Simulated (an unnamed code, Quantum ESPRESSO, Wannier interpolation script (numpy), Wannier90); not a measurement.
# TiAu: anomalous Hall and Nernst conductivities from Wannier functions, part 2 of 3

Wanted: a Wannier model of TiAu with spin–orbit coupling, checked against the run, and its Hall response.

unnamed code; PBEsol, plane waves, spinors with spin–orbit coupling; Wannier interpolation.

So far. Step 2 (SCF on spinors): The run ends ferromagnetic, in the typed pattern.

## (4) Interpolation on dense meshes

Level of this step: Wannier interpolation of PBEsol plane-wave DFT on spinors with spin-orbit coupling, norm-conserving fully relativistic potentials; rigid bands, intrinsic parts; majority spin along the axis (Wannier interpolation script (numpy)).

The Berry curvature peaks sharply where spin–orbit coupling splits states near the Fermi energy, so the sum is repeated on finer meshes, and a temperature smooths the occupation step.

A script picks the subspace from the projections, lowers the spread by a short descent, and takes spin and orbital operators from the orthonormalised projections. Pairs of states closer than 0.02 eV are damped in the spin and orbital sums (the key broadening serves the optics alone). Meshes are rounded to multiples of the Wannier mesh, and the results are averaged over the point group, which imposes its zeros and equalities. The tops of the windows are set anew from the energies on the Wannier mesh. Vectors are given as (σ_yz, σ_zx, σ_xy). The axis is that of the majority spin, which the programs print as a positive magnetization (up less down electrons); the magnetic moment of electrons points against their spin, so papers that count along it give the other sign.

Input file berry.in:

```
seed = w
model = projections
fermi_energy = 17.23589
temperature = 300
threads = 2
electrons = 15
moments = -0.000 -0.000 0.451  -0.000 0.000 0.058
meshes = 20 20 20  44 44 44  64 64 64
reduce_mesh = true
outer_window = 8.32 53.47
frozen_window = 8.32 20.24
subspace_iterations = 15
spread_steps = 150
start = atomic
broadening = 0.1
plane = -0.5 -0.0 -0.5  1 0 0  0 0 1
plane_points = 61
node_window = 0.2
node_mesh = 14
tight_binding_limit = true
bands_file = bands.tsv
path = 0 0 0  0 0.5 0  0.5 0.5 0  0 0 0  0.5 0.5 0.5  0 0.5 0
check_window = 1.5
```

On the command line:

```bash
python berry.py berry.in
```

What it wrote:

```text
Wannier interpolation of Berry-phase quantities

 bands 88, functions 36, k-points 64 (4 4 4), neighbours 6
 states in the outer window: 62 to 71; frozen: 20 to 24
 subspace: Omega_I = 28.3032 A^2 after 15 iterations; least singular value of the projections 6.30e-02; spread descent 42 steps; share on the trial orbitals 0.9865
 total spread 45.8247 A^2
   n      centre (A)                     spread (A^2)
   1    1.6270    1.6270    1.6270     1.5919
   2    1.6270    1.6270    1.6270     1.6031
   3    1.6270    1.6270    1.6270     2.0249
   4    1.6270    1.6270    1.6270     2.0558
   5    1.6270    1.6270    1.6270     2.0256
   6    1.6270    1.6270    1.6270     2.0536
[...]
sums are averaged over 16 operations of the point group (8 with time reversal)
 Fermi level of the model for 15 electrons at 300 K: 17.2336 eV (-2 meV from the typed one)

 bands on the path within 1.5 eV of the Fermi level: miss against the run's own, r.m.s. 12.5 meV, largest 50 meV (903 levels)
 model ready after 13 s

 anomalous Hall conductivity at the Fermi level (S/cm)
   mesh            T = 0: yz          zx          xy    |  T: yz          zx          xy       seconds   points summed
   20   20   20          0.0         0.0      -768.5  |         0.0         0.0      -634.9      10.9      8000
   44   44   44          0.0         0.0      -957.3  |         0.0         0.0      -835.0      10.9      8064
   64   64   64          0.0         0.0     -1176.9  |         0.0         0.0      -762.4      34.7     25920
 mesh 20 20 20: spin Hall z:xy x:yz y:zx     543.1     426.2     366.0; orbital    3466.0    3286.0    3221.5; Nernst   0.000   0.000   1.877
 mesh 44 44 44: spin Hall z:xy x:yz y:zx     569.4     425.2     357.5; orbital    3468.9    3412.1    3280.8; Nernst   0.000   0.000   2.623
 mesh 64 64 64: spin Hall z:xy x:yz y:zx     575.6     400.6     344.0; orbital    3477.7    3377.9    3235.3; Nernst   0.000   0.000   1.826
 without the off-diagonal position elements, mesh 44 44 44, at T:         0.0         0.0      -837.2
 largest part removed by the averaging on the shifted mesh 20 20 20 (noise of model and mesh): ahc 11, shc 89, ohc 80

 at the Fermi level, T = 300 K: states below 14.999, density of states 2.984 /eV a cell
 anomalous Nernst conductivity yz zx xy (A/(m K)):     0.000     0.000     1.826
 plasma energies xx yy zz (eV):    4.095    4.095    4.137
 spin moment of the model (muB):    0.000    0.000    0.765
 orbital moment about the atoms (muB):   0.0000   0.0000   0.0391
 spin Hall conductivity ((hbar/e) S/cm); rows current, columns field
   x         0.0        0.0        0.0
             0.0        0.0      400.6
             0.0     -344.0        0.0
   y         0.0        0.0     -400.6
             0.0        0.0        0.0
           344.0        0.0        0.0
   z         0.0      575.6        0.0
          -575.6        0.0        0.0
             0.0        0.0        0.0
 orbital (atom-centred) Hall conductivity ((hbar/e) S/cm); rows current, columns field
   x         0.0        0.0        0.0
             0.0        0.0     3377.9
             0.0    -3235.3        0.0
   y         0.0        0.0    -3377.9
             0.0        0.0        0.0
          3235.3        0.0        0.0
   z         0.0     3477.7        0.0
         -3477.7        0.0        0.0
             0.0        0.0        0.0
[...]
curvature map on 61 x 61 points: largest |Omega| x y z (A^2)      241.7        0.1      245.4

 touching points of neighbouring bands within 0.2 eV: 40 found (8 s; the search isn't exhaustive)
    k (fractional)              lower band  E-EF (eV)  Chern number
   0.0000   0.0000   0.0116       13       0.044 line or unresolved
   0.0000   0.5000  -0.4916       15      -0.007 line or unresolved
   0.5000   0.0000  -0.4916       15      -0.007 line or unresolved
   0.5000   0.0000   0.0161       17       0.109 line or unresolved
   0.0000   0.5000   0.0161       17       0.109 line or unresolved
   0.0000   0.0000  -0.0116       13       0.044 line or unresolved
  -0.2132  -0.2132  -0.2136       13      -0.009       +1
   0.3007   0.0000   0.3009       15      -0.015 line or unresolved
   0.0000   0.3007   0.3009       15      -0.015 line or unresolved
  -0.2132  -0.2132   0.2136       13      -0.009       -1
  -0.2041   0.2436  -0.2044       13      -0.026       -1
   0.2436  -0.2041  -0.2044       13      -0.026       -1
   0.2132   0.2132  -0.2136       13      -0.009       +1
   0.2132   0.2132   0.2136       13      -0.009       -1
   0.2436  -0.2041   0.2044       13      -0.026       +1
  -0.2041   0.2436   0.2044       13      -0.026       +1
  -0.0003  -0.0003  -0.2918       15       0.016 line or unresolved
  -0.2733  -0.2675   0.0000       14      -0.097 line or unresolved
   0.0208  -0.3454   0.5000       15       0.179 line or unresolved
  -0.3454   0.0208   0.5000       15       0.179 line or unresolved
  -0.5000   0.0000  -0.3494       15       0.184 line or unresolved
   0.0000  -0.5000  -0.3494       15       0.184 line or unresolved
   0.0001   0.0001   0.2918       15       0.016 line or unresolved
   0.5000   0.1112   0.1236       16       0.065 line or unresolved
   0.1112   0.5000   0.1236       16       0.065 line or unresolved
  -0.3007   0.0000  -0.3009       15      -0.015 line or unresolved
   0.0000  -0.3007  -0.3009       15      -0.015 line or unresolved
   0.1192   0.1192  -0.4578       16       0.084 line or unresolved
   0.2376   0.1372  -0.5000       15      -0.017 line or unresolved
   0.1372   0.2376  -0.5000       15      -0.017 line or unresolved
   0.0774   0.3048   0.5000       15       0.106 line or unresolved
   0.3048   0.0774  -0.5000       15       0.106 line or unresolved
   0.5000   0.0000   0.3494       15       0.184 line or unresolved
   0.0000   0.5000   0.3494       15       0.184 line or unresolved
   0.2041  -0.2436   0.2044       13      -0.026       +1
  -0.2436   0.2041   0.2044       13      -0.026       +1
   0.2132  -0.2132   0.2136       13      -0.009       -1
  -0.2132   0.2132   0.2136       13      -0.009       -1
   0.0000   0.2444   0.2848       14      -0.108 line or unresolved
   0.2444   0.0000   0.2848       14      -0.108 line or unresolved

 done after 88 s
```

Elapsed: 89 s, on 2 threads of Arm Neoverse V1, shared host; peak memory 0.34 GiB.

The model follows the run's bands within 1.5 eV of the Fermi energy to 13 meV r.m.s. and 50 meV at worst, inside the 50 and 400 meV that were set as limits.

Wannier model against the run's bands. Electronic bands along the path, in eV, zero at the Fermi level of the self-consistent run; # counts the bands kept:

| point | #10 | #11 | #12 | #13 | #14 | #15 | #16 | #17 |
| --- | --- | --- | --- | --- | --- | --- | --- | --- |
| Γ | -3.72 | 0.04 | 0.04 | 0.66 | 0.66 | 1.80 | 1.83 | 1.88 |
| X | -3.70 | -2.26 | -2.20 | -1.07 | -0.40 | 0.10 | 0.10 | 0.45 |
| M | -1.93 | -0.86 | -0.69 | -0.12 | 0.08 | 0.47 | 1.09 | 1.79 |
| Γ | -3.72 | 0.04 | 0.04 | 0.66 | 0.66 | 1.80 | 1.83 | 1.88 |
| R | -2.36 | -1.82 | -1.72 | -1.65 | -1.58 | 1.90 | 1.90 | 2.31 |
| X | -3.70 | -2.26 | -2.20 | -1.07 | -0.40 | 0.10 | 0.10 | 0.45 |

The same for DFT:

| point | #10 | #11 | #12 | #13 | #14 | #15 | #16 | #17 |
| --- | --- | --- | --- | --- | --- | --- | --- | --- |
| Γ | -3.72 | 0.04 | 0.04 | 0.66 | 0.66 | 1.80 | 1.83 | 1.88 |
| X | -3.70 | -2.26 | -2.20 | -1.07 | -0.40 | 0.10 | 0.10 | 0.45 |
| M | -1.93 | -0.86 | -0.69 | -0.12 | 0.08 | 0.47 | 1.09 | 1.79 |
| Γ | -3.72 | 0.04 | 0.04 | 0.66 | 0.66 | 1.80 | 1.83 | 1.88 |
| R | -2.36 | -1.82 | -1.72 | -1.65 | -1.58 | 1.90 | 1.90 | 2.31 |
| X | -3.70 | -2.26 | -2.20 | -1.07 | -0.40 | 0.10 | 0.10 | 0.45 |

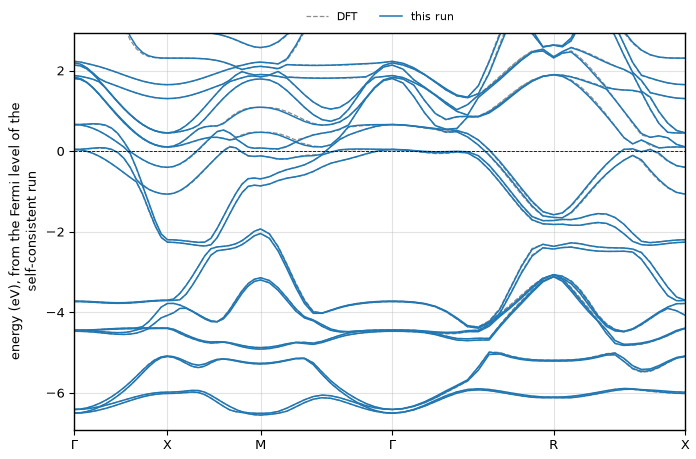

Electronic bands along the path; dashed: DFT.

On the meshes from coarse to fine the Hall conductivity along the spin axis at 300 K reads -635, -835 and -762 S/cm. The last step changes it by about 10 %.

On the meshes from coarse to fine the spin Hall component z:xy at 300 K reads 543, 569 and 576 (hbar/e) S/cm. The last step changes it by about 1 %, so at the Fermi energy the sum has settled for this model.

T = 300 K, mesh [64, 64, 64]. Anomalous Hall conductivity, xy against shift of the Fermi energy, zero at the neutral filling:

| shift of the Fermi energy (eV) | anomalous Hall conductivity, xy (S/cm) |
| --- | --- |
| -1.50 | 144 |
| -1.25 | 44.3 |
| -1.00 | 2.2 |
| -0.75 | 38.8 |
| -0.50 | 210 |
| -0.25 | 403 |
| 0.00 | -762 |
| 0.25 | -0.5 |
| 0.50 | 695 |
| 0.75 | -131 |
| 1.00 | 396 |
| 1.25 | 233 |
| 1.50 | -13.5 |

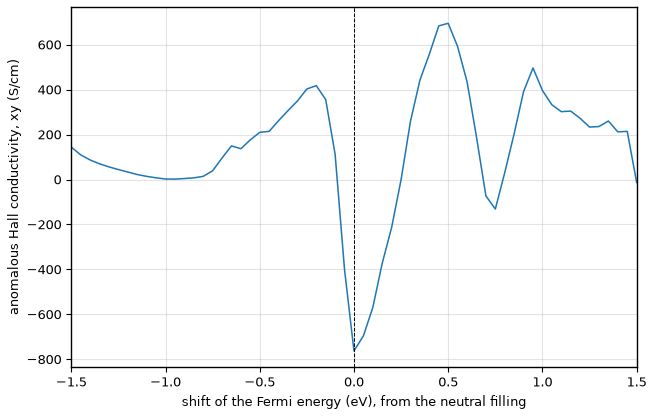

Anomalous Hall conductivity, xy, plotted against shift of the Fermi energy.

T = 300 K, mesh [64, 64, 64]. Table of spin Hall conductivity, z:xy by shift of the Fermi energy, zero at the neutral filling:

| shift of the Fermi energy (eV) | spin Hall conductivity, z:xy ((hbar/e) S/cm) |
| --- | --- |
| -1.4 | 203 |
| -1.2 | 163 |
| -1.0 | 154 |
| -0.8 | 135 |
| -0.6 | 70.2 |
| -0.4 | 0.2 |
| -0.2 | 73.5 |
| 0.0 | 576 |
| 0.2 | 289 |
| 0.4 | 62.9 |
| 0.6 | 39.4 |
| 0.8 | -71.2 |
| 1.0 | 105 |
| 1.2 | 53.7 |
| 1.4 | 146 |

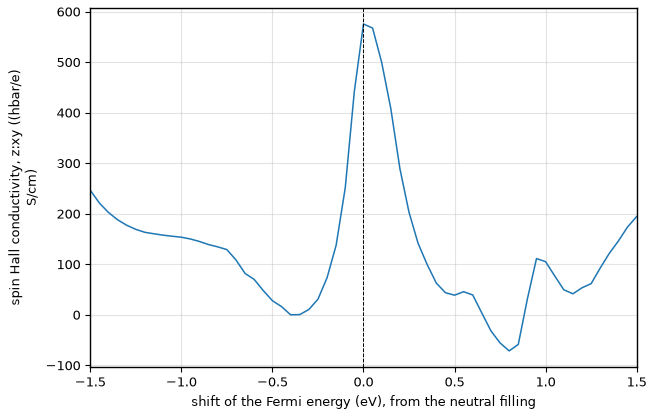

Spin Hall conductivity, z:xy, plotted against shift of the Fermi energy.

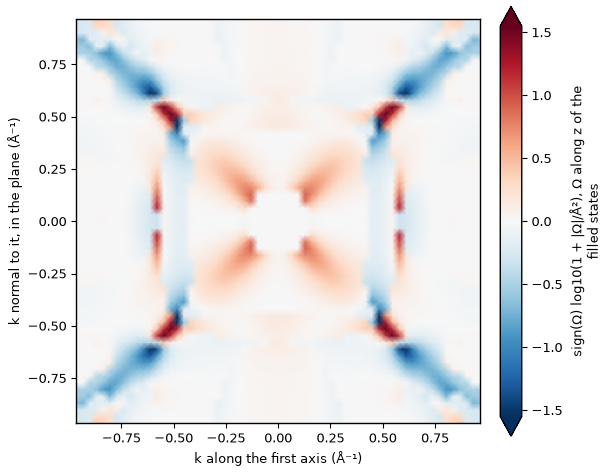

Sign(Ω) log10(1 + |Ω|/Å²), Ω along z of the filled states over k along [1.0, 0.0, 0.0] and k along [0.0, 0.0, 1.0].

Touching points found near the Fermi energy:

| k1 | k2 | k3 | lower band of the model | E - EF (eV) | Chern number (0: line or unresolved) |
| --- | --- | --- | --- | --- | --- |
| 0 | 0 | 0.0116 | 13 | 0.044 | 0 |
| 0 | 0.5 | -0.4916 | 15 | -0.007 | 0 |
| 0.5 | 0 | -0.4916 | 15 | -0.007 | 0 |
| 0.5 | 0 | 0.0161 | 17 | 0.109 | 0 |
| 0 | 0.5 | 0.0161 | 17 | 0.109 | 0 |
| 0 | 0 | -0.0116 | 13 | 0.044 | 0 |
| -0.2132 | -0.2132 | -0.2136 | 13 | -0.009 | 1 |
| 0.3007 | 0 | 0.3009 | 15 | -0.015 | 0 |
| 0 | 0.3007 | 0.3009 | 15 | -0.015 | 0 |
| -0.2132 | -0.2132 | 0.2136 | 13 | -0.009 | -1 |
| -0.2041 | 0.2436 | -0.2044 | 13 | -0.026 | -1 |
| 0.2436 | -0.2041 | -0.2044 | 13 | -0.026 | -1 |
| 0.2132 | 0.2132 | -0.2136 | 13 | -0.009 | 1 |
| 0.2132 | 0.2132 | 0.2136 | 13 | -0.009 | -1 |
| 0.2436 | -0.2041 | 0.2044 | 13 | -0.026 | 1 |
| -0.2041 | 0.2436 | 0.2044 | 13 | -0.026 | 1 |
| -3.00e-4 | -3.00e-4 | -0.2918 | 15 | 0.016 | 0 |
| -0.2733 | -0.2675 | 0 | 14 | -0.097 | 0 |
| 0.0208 | -0.3454 | 0.5 | 15 | 0.179 | 0 |
| -0.3454 | 0.0208 | 0.5 | 15 | 0.179 | 0 |
| -0.5 | 0 | -0.3494 | 15 | 0.184 | 0 |
| 0 | -0.5 | -0.3494 | 15 | 0.184 | 0 |
| 1.00e-4 | 1.00e-4 | 0.2918 | 15 | 0.016 | 0 |
| 0.5 | 0.1112 | 0.1236 | 16 | 0.065 | 0 |
| 0.1112 | 0.5 | 0.1236 | 16 | 0.065 | 0 |
| -0.3007 | 0 | -0.3009 | 15 | -0.015 | 0 |
| 0 | -0.3007 | -0.3009 | 15 | -0.015 | 0 |
| 0.1192 | 0.1192 | -0.4578 | 16 | 0.084 | 0 |
| 0.2376 | 0.1372 | -0.5 | 15 | -0.017 | 0 |
| 0.1372 | 0.2376 | -0.5 | 15 | -0.017 | 0 |
| 0.0774 | 0.3048 | 0.5 | 15 | 0.106 | 0 |
| 0.3048 | 0.0774 | -0.5 | 15 | 0.106 | 0 |
| 0.5 | 0 | 0.3494 | 15 | 0.184 | 0 |
| 0 | 0.5 | 0.3494 | 15 | 0.184 | 0 |
| 0.2041 | -0.2436 | 0.2044 | 13 | -0.026 | 1 |
| -0.2436 | 0.2041 | 0.2044 | 13 | -0.026 | 1 |
| 0.2132 | -0.2132 | 0.2136 | 13 | -0.009 | -1 |
| -0.2132 | 0.2132 | 0.2136 | 13 | -0.009 | -1 |
| 0 | 0.2444 | 0.2848 | 14 | -0.108 | 0 |
| 0.2444 | 0 | 0.2848 | 14 | -0.108 | 0 |

Lorentzian half width 0.1 eV; sound only where both levels lie in the frozen window. Table of interband conductivity by photon energy:

| photon energy (eV) | Re xx = Re yy (S/cm) | Re zz (S/cm) | Re xy (S/cm) | Im xy (S/cm) |
| --- | --- | --- | --- | --- |
| 0.000 | 2938 | 3187 | -348 | 0 |
| 0.500 | 4221 | 4013 | -215 | -260 |
| 1.000 | 3280 | 3326 | 127 | -105 |
| 1.500 | 2843 | 2849 | 69 | -15 |
| 2.000 | 3245 | 3357 | 46 | 89 |
| 2.500 | 3377 | 3260 | -84 | 12 |
| 3.000 | 3318 | 3323 | -15 | -76 |
| 3.500 | 3499 | 3492 | -18 | -47 |
| 4.000 | 5128 | 5120 | 6 | -151 |
| 4.500 | 8399 | 8345 | 165 | -61 |
| 5.000 | 8552 | 8700 | 256 | -12 |
| 5.500 | 9042 | 9061 | 47 | 230 |
| 6.000 | 9282 | 9245 | 10 | 272 |

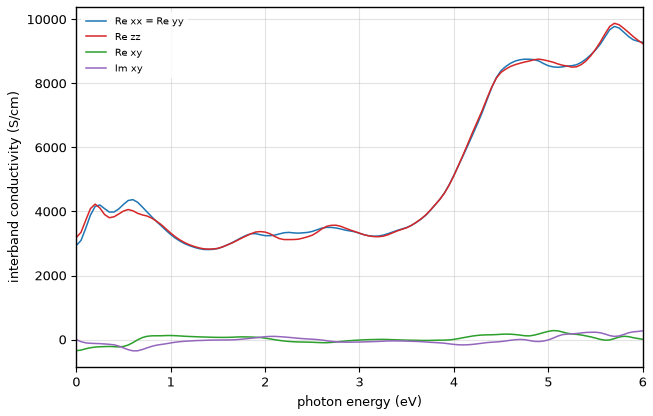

Interband conductivity against photon energy.

## (5) A second gauge

The Hall conductivity doesn't hang on the choice of functions if both span the same states, so a second set is a check.

Input file berry.in:

```
seed = w
model = tb_file
fermi_energy = 17.23589
temperature = 300
threads = 2
electrons = 15
moments = -0.000 -0.000 0.451  -0.000 0.000 0.058
meshes = 20 20 20  44 44 44
all_quantities = false
reduce_mesh = true
bands_file = bands.tsv
path = 0 0 0  0 0.5 0  0.5 0.5 0  0 0 0  0.5 0.5 0.5  0 0.5 0
check_window = 1.5
```

On the command line:

```bash
python berry.py berry.in
```

What it wrote:

```text
Wannier interpolation of Berry-phase quantities

 model read from w_tb: 36 functions, 125 lattice vectors, mesh 4 4 4
 total spread 34.0384 A^2
   n      centre (A)                     spread (A^2)
   1    0.8752    1.6270    1.6270     1.0844
   2    0.8750    1.6270    1.6270     1.1084
   3    1.6270    1.6270    2.3796     1.0804
   4    1.6270    1.6270    2.3789     1.1085
   5    2.3788    1.6270    1.6270     1.0844
   6    2.3790    1.6270    1.6270     1.1084
[...]
sums are averaged over 16 operations of the point group (8 with time reversal)
 Fermi level of the model for 15 electrons at 300 K: 17.2220 eV (-14 meV from the typed one)

 bands on the path within 1.5 eV of the Fermi level: miss against the run's own, r.m.s. 9.7 meV, largest 50 meV (901 levels)
 model ready after 3 s

 anomalous Hall conductivity at the Fermi level (S/cm)
   mesh            T = 0: yz          zx          xy    |  T: yz          zx          xy       seconds   points summed
   20   20   20          0.0         0.0      -670.0  |         0.0         0.0      -742.8       4.1      8000
   44   44   44          0.0         0.0      -660.9  |         0.0         0.0      -696.8       4.1      8064
 largest part removed by the averaging on the shifted mesh 20 20 20 (noise of model and mesh): ahc 39

 at the Fermi level, T = 300 K: states below 14.996, density of states 3.180 /eV a cell
 anomalous Nernst conductivity yz zx xy (A/(m K)):     0.000     0.000     3.631

[...]
done after 11 s
```

It took 12 s on 2 threads; peak memory 0.28 GiB; 20 s of CPU time.

Numbers from this step:

```
miss along the path near the Fermi energy, r.m.s. : 0.009697 eV
total spread                                      : 34.04 Å²
```

On the same mesh the Hall value goes from -835 to -697 S/cm, a change of 17 %, so this choice matters. The Nernst value goes from 2.6 to 3.6 A/(m K).

(Part 2 of 3 ends here.)

[Logs and program files are shortened in this print: banners, set-up blocks, solver, clock and traceback lines can be left out without a mark of their own.]

[Logs are printed without paths, hosts, clocks, repeated set-up lines and the standing remarks that a program may print on its own settings, such as how far it seeks lower states.]

[Hosts, paths, dates, database ids (printed as entryN), source tags and the programs' standing remarks are cut or masked in the printed files.]

[Where a cell is said to come from a database of computed structures, the database is the Materials Project.]

[Lattice constants of own cells that a recipe calls measured were typed without a cited source.]

[This study's Quantum ESPRESSO runs used version 7.5.]
